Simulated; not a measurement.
# Charge state 0 of O_i (void) in MgF2 (P4_2/mnm), part 2 of 2

Aim: the structure, spin and electronic states of O_i (void) in MgF2 (P4_2/mnm) with charge 0. The model is a cell of 72 host atoms with 1 O put in.

Plane-wave PAW DFT, PBEsol; relaxation and single points of a defect supercell.

So far: Starting point; Geometry, PBEsol.

### 2. Geometry, PBEsol (continued)

Level of this step: plane-wave PAW DFT, PBEsol; relaxation of all atoms of a defect supercell; PAW set soft_1.

Step by step:

```tsv
step	energy less that of the first step (eV)	largest force component (eV/Å)
1	0.0000	3.7107
2	-2.1859	1.3284
3	-2.9471	0.7253
4	-3.1527	1.0905
5	-3.4617	1.4213
6	-3.8351	1.5936
7	-4.3003	1.2150
8	-4.6340	0.9942
9	-4.8464	0.9407
10	-5.0416	0.4846
11	-5.1447	0.1872
12	-5.1803	0.3044
13	-5.1919	0.3643
14	-5.2439	0.2682
15	-5.2835	0.2658
16	-5.2869	0.0389
17	-5.2869	0.0390
18	-5.2873	0.0049
```

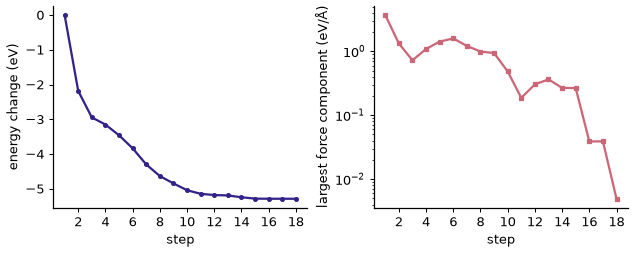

Energy and largest force along the relaxation.

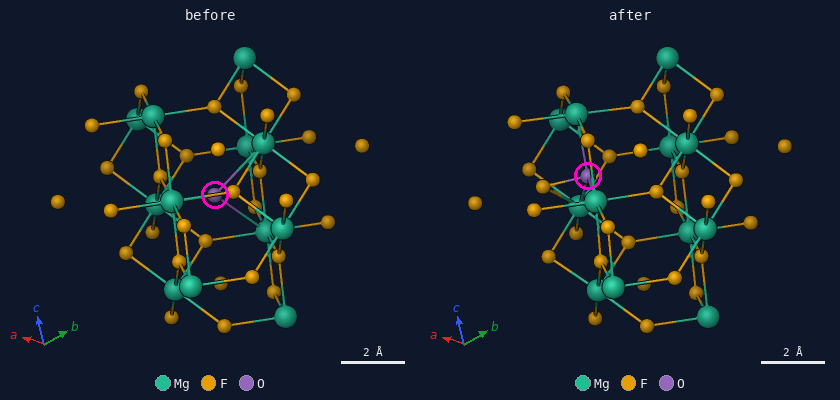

Before and after: the atoms that start within 5 Å of the centre. O73, which moves most, is ringed if it is among them. Bonds to atoms that aren't drawn are left out.

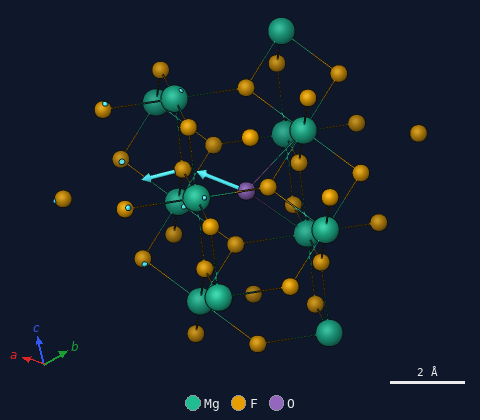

Displacements in the relaxation from the typed sites near the centre, scaled, the mean shift taken out; the longest in the cell stands for 1.66 Å. Bonds to atoms that aren't drawn are left out.

The atoms that moved most (Å, from the sites as typed, ahead of the random displacement, the mean shift of all atoms taken out):

```tsv
atom	dx	dy	dz	length
O73	1.267	-0.769	0.755	1.663
F11	0.687	-1.069	-0.010	1.270
F24	-0.142	-0.092	-0.046	0.175
F30	-0.142	-0.092	0.025	0.171
F4	0.081	0.137	-0.059	0.169
F10	0.081	0.137	0.038	0.163
F27	0.084	-0.104	-0.011	0.134
Mg8	-0.121	-0.034	-0.010	0.126
```

The largest force component ends at 0.0049 eV/Å, within the tolerance of 0.02 eV/Å. The energy fell by 5.29 eV, counted from the randomly displaced start.

Neighbours of O73 at the end:

```tsv
atom	distance (Å)
F11	1.467
Mg1	2.090
Mg7	2.090
Mg8	2.106
F9	2.616
F6	2.729
F12	2.730
F40	2.799
F46	2.799
```

Among the atoms that came to bonding distance: F11–O73 1.47 Å (from 1.84).

### 3. Levels and charges at this geometry

Defect states can disperse in a cell of this size, so the energy is taken again at a 2×2×2 shifted mesh, on the relaxed structure. This run also reports how far each state near the gap is spread.

The sampling is now a 2×2×2 shifted mesh.

File q0.point/input.yaml:

```yaml
crystal:
  checkpoint: "../q0.relax_smeared.run"
  host: checkpoint
basis:
  ecutwfc: 420
  xc_grid: 2
hamiltonian:
  xc: pbesol
  pseudopotentials: { kind: paw, paw: { folder: soft_1 }, xc_functional: pbe }
kpoints:
  mp_grid: { grid: [2, 2, 2], shift: [0.5, 0.5, 0.5] }
scf:
  occupations: { method: fermi_dirac, width: 0.01 }
  max_iter: 60
output:
  forces: true
  eigenvalues: true
  charged_corrections:
    epsilon: [2.03, 2.03, 2.06]
    static_epsilon: [5.73, 5.73, 4.84]
    defect_position: [0.0, 0.25, 0.25]
  eigenstates: { localisation: true }
  populations: true
  band_densities: [{ bands: [v1, v1] }, { bands: [c1, c1] }]
  write_density: true
  write_potential: true
  volumetric_format: npy
checkpoint:
  read: "../q0.relax_smeared.run"
  write: "../q0.point.run"
  compress: false
  write_wavefunctions: false
  write_every: 100000
```

The run is started by

```
> dft run input.yaml --threads 4 --pin off --max-ram 7536MiB --backend cpu --events-out ev --progress --plain --runs-dir out
```

Numbers of over 12 decimals in the logs are rounded to 6 here.

Output:

```text
[...]
crystal.checkpoint: the structure is that of <dir>, a `relax` run, at its step 18: its result, under pbesol at a charge of 0 e; 73 atoms read, 0 with a starting moment; crystal.structure_sha256 for this input is
[...]
Crystal: 73 atoms, lattice volume = 791.292 Å³
Basis set: ecut = 420 eV, 15483 PW (Γ), exchange–correlation on 128×128×128 points (8 copies of the dense FFT grid, shifted against one another)
Bands: 364, of which v1, the nominal top of the filled ones, is band 291 counted from 1 (290 counted from 0)
Symmetry: 1 space group operations
[...]
k-points: 4 of 8 (time reversal used)
[...]
Stability of the state it starts from, as read at its close in the unpolarized treatment: not read negative (Ritz values of 1 − χ₀K, real part plus size of imaginary part, from 1.1 to 1.7, by its mixing steps under no symmetry)
[...]
iter 1 solved again at ethr=2.88e-8 eV; its pass at ethr=3.10e-3 eV (dr2=1.68e-4 eV) is discarded
[...]
SCF iter   3: F=-84985.738568 eV  HF=-84985.738568 eV  |F-HF|=2.02e-8  |Δ(HF+E_count)|=   4.82e-7  Δρ=2.97e-6  dr2=2.83e-8  ethr=1.72e-11  ⟨swp⟩=10.8  Hψ=9527  notcnv=0
SCF 1 converged in 3 iterations: F = -84985.738568 eV  dr2 = 2.83e-8
[...]
SCF converged after 3 iterations
Free energy (F): -84985.738568 eV
[...]
Internal energy: -84985.738568 eV  (E = F + TS)
E sigma→0 (E₀):  -84985.738568 eV
Fermi energy:    5.193309 eV
[...]
--- Forces (eV/Å), atoms counted from 1 ---
  atom   1  Mg    -0.00072868     0.00172042    -0.00179087
  atom   2  Mg    -0.00180251    -0.00065334    -0.00149156
  [... 2 atoms left out ...]
  atom   5  F      0.00152979     0.00028962     0.00041613
  atom   6  F      0.00127226    -0.00077883    -0.00043026
  [... 1 atom left out ...]
  atom   8  Mg    -0.00114010     0.00026558    -0.00037742
  [... 3 atoms left out ...]
  atom  12  F      0.00131211    -0.00077760     0.00030367
  [... 13 atoms left out ...]
  atom  26  Mg    -0.00081932    -0.00019298     0.00024509
  [... 10 atoms left out ...]
  atom  37  Mg     0.00165986     0.00143153     0.00027608
  [... 2 atoms left out ...]
  atom  40  F      0.00102863     0.00063116     0.00029725
  [... 4 atoms left out ...]
  atom  45  F     -0.00090304    -0.00133260    -0.00018423
  [... 27 atoms left out ...]
  atom  73  O      0.00168136    -0.00631912     0.00023966
  max |Σ_I F_I| component: 4.55e-5 eV/Å
--- Band table (eV) ---
[...]
[... further k-points left out ...]
--- Löwdin populations: 73 sites ---
  site symbol       q [e]
     0     Mg      8.3520
     1     Mg      8.3443
  [... 2 atoms left out ...]
     4      F      7.7755
     5      F      7.7733
  [... 1 atom left out ...]
     7     Mg      8.3510
  [... 3 atoms left out ...]
    11      F      7.7733
  [... 13 atoms left out ...]
    25     Mg      8.3440
  [... 10 atoms left out ...]
    36     Mg      8.3443
  [... 2 atoms left out ...]
    39      F      7.7755
  [... 4 atoms left out ...]
    44      F      7.7753
  [... 27 atoms left out ...]
    72      O      6.5840
  spilling = 0.004292 (of n_electrons = 582.000000)
--- Band densities, each state counted as filled ---
  window                                       electrons  max residual (eV)  cut levels
  bands: [v1, v1]                               2.000000            6.7e-10           0
  bands: [c1, c1]                               2.000000             1.0e-4           0
```

The job ended after 81 s (4 threads of Arm Neoverse V1, shared host; peak memory 4.9 GiB; 5.3 min of CPU time).

In the SCF lines HF is the Harris–Foulkes energy and dr2 the Hartree energy of the density residual, in eV; the loop may stop once dr2 is under the threshold and the program's other checks hold. Hψ counts applications of the Hamiltonian.

Under PBEsol at a 2×2×2 shifted mesh the largest force component on this structure is 0.01 eV/Å.

From eigenstates.tsv, first k-point; energies on the run's zero. The participation number counts the atoms that a state is spread over, of 73; bands count from 0.

```tsv
spin	band	energy (eV)	occupation	participation	largest share on	share
both	285	1.997	2.00	29.9	F57	0.09
both	286	2.019	2.00	30.8	F53	0.08
both	287	2.043	2.00	28.8	F41	0.08
both	288	2.220	2.00	46.3	F72	0.03
both	289	3.017	2.00	3.0	O73	0.52
both	290	3.183	2.00	2.6	O73	0.56
both	291	7.205	0.00	2.3	O73	0.54
both	292	9.886	0.00	71.3	F21	0.02
both	293	11.092	0.00	58.0	F42	0.03
both	294	11.121	0.00	59.7	F18	0.03
both	295	11.221	0.00	64.4	F57	0.02
```

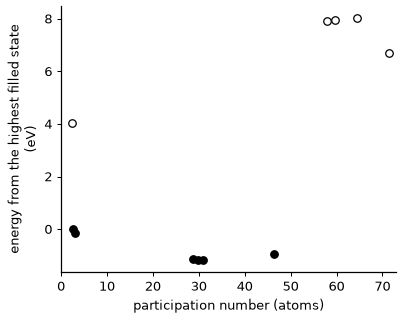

States next to the filling edge at the first k-point: energy against spread. Filled marks are occupied, open marks empty.

Under PBEsol at the first k-point of a 2×2×2 shifted mesh, the highest filled state is spread over 3 of 73 atoms, and the lowest empty one, 4.02 eV above it, is spread over 2 of 73 atoms.

Löwdin populations of the atoms near the centre, and their excess over far atoms of the same element, which can also hold differences between inequivalent host sites (the log counts sites from 0):

```tsv
atom	distance from the centre (Å)	electrons	excess
O73	1.66	6.584	-
F45	1.86	7.775	0.000
F6	1.88	7.773	-0.002
F40	1.89	7.775	0.000
Mg8	2.47	8.351	0.006
Mg1	2.48	8.352	0.007
Mg37	2.48	8.344	0.000
Mg26	2.48	8.344	-0.001
```

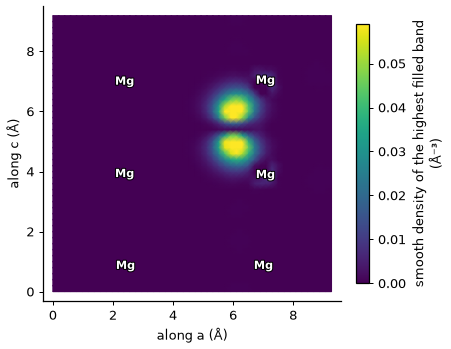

Smooth density of the highest filled band in the ac plane at fractional y = 0.250, through the centre, with atoms of Mg within 0.45 Å of it.

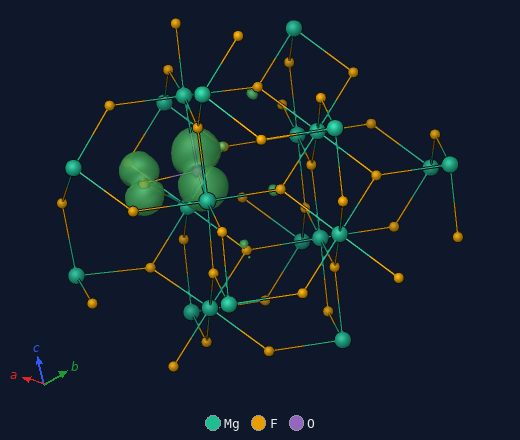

Surface of smooth density of the highest filled band = 0.091 Å⁻³, which holds about 70 % of the integral of its size. Atoms within 5.5 Å of the centre are drawn.

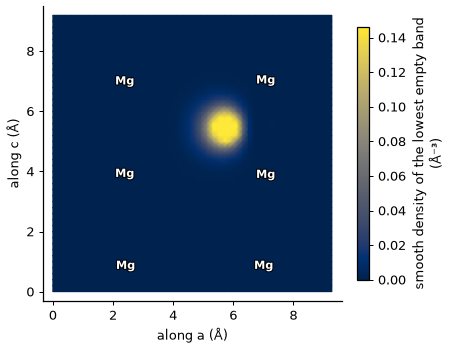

Smooth density of the lowest empty band in the ac plane at fractional y = 0.250, through the centre, with atoms of Mg within 0.45 Å of it.

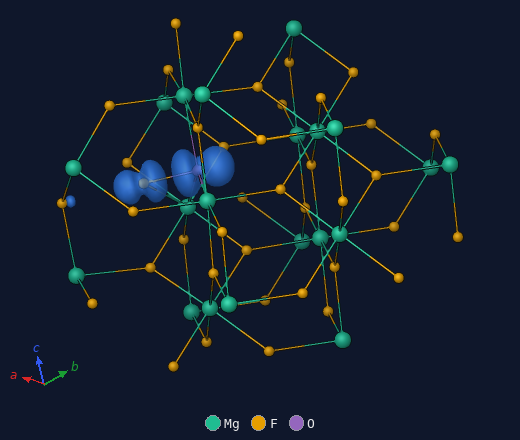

Surface of smooth density of the lowest empty band = 0.18 Å⁻³, which holds about 70 % of the integral of its size. Atoms within 5.5 Å of the centre are drawn.

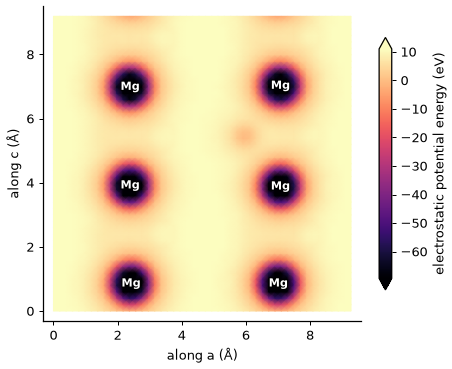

Electrostatic potential energy in the ac plane at fractional y = 0.250, through the centre, with atoms of Mg within 0.45 Å of it. With pseudopotentials it is smooth inside the atoms' cores, unlike the true potential.

From the caveats of place-levels on the PBEsol run of this state at a 2×2×2 shifted mesh, each cut to its opening words:

- charge 0: its displacements don't fall off away from the defect: farther atoms stand 0.02 Å off the host's places

### 4. Results

```json
{
  "charge": "0",
  "total moment": "none, the run has no spin polarisation",
  "energy gained in the first finished relaxation of this state as set up": "5.29 eV, from the start as set up",
  "largest displacement from the places given at the start": "1.66 Å",
  "neighbours of O73": "F 1.47, Mg 2.09, Mg 2.09, Mg 2.11, F 2.62, F 2.73, F 2.73 Å",
  "highest filled state at the first k-point": "spread over 3 of 73 atoms",
  "lowest empty state at the first k-point": "4.02 eV above it, spread over 2 of 73 atoms"
}
```

At charge 0 the cell relaxes by 5.29 eV from its start (a figure that depends in part on that start) in its first finished relaxation; after the last one (PBEsol) atoms stand up to 1.66 Å from the places given at the start; at the first k-point the highest filled state is spread over 3 of 73 atoms and the lowest empty one lies 4.02 eV above it. place-levels (PBEsol) holds charge 0 at 0 μB (lowest) and 2 μB (0.95 eV over the lowest), and puts (0/−1) at 3.35 eV above the valence top, with a gap of 6.89 eV. The energy fell by 5.287 eV from the randomly displaced start; against the sites as typed, O73 ends farthest off, by 1.66 Å, once the mean shift is taken out. O73 ends 1.66 Å from where it was put, so the defect's name tells the start alone. Fixed occupations did not converge here, and a width of 0.01 eV did. Limits: PBEsol makes the gap too small and tends to spread out bound carriers.

[Logs are printed without paths, hosts, clocks, repeated set-up lines and the standing remarks that a program may print on its own settings, such as how far it seeks lower states.]

[Hosts, paths, dates, database ids (printed as entryN), source tags and the programs' standing remarks are cut or masked in the printed files.]

[A defect's name tells the site on which it was built; relaxed atoms can leave that site.]

[For some hosts the program warned that the k-mesh of the response run may be too coarse for force constants and the static dielectric constant; such warnings are not shown here.]
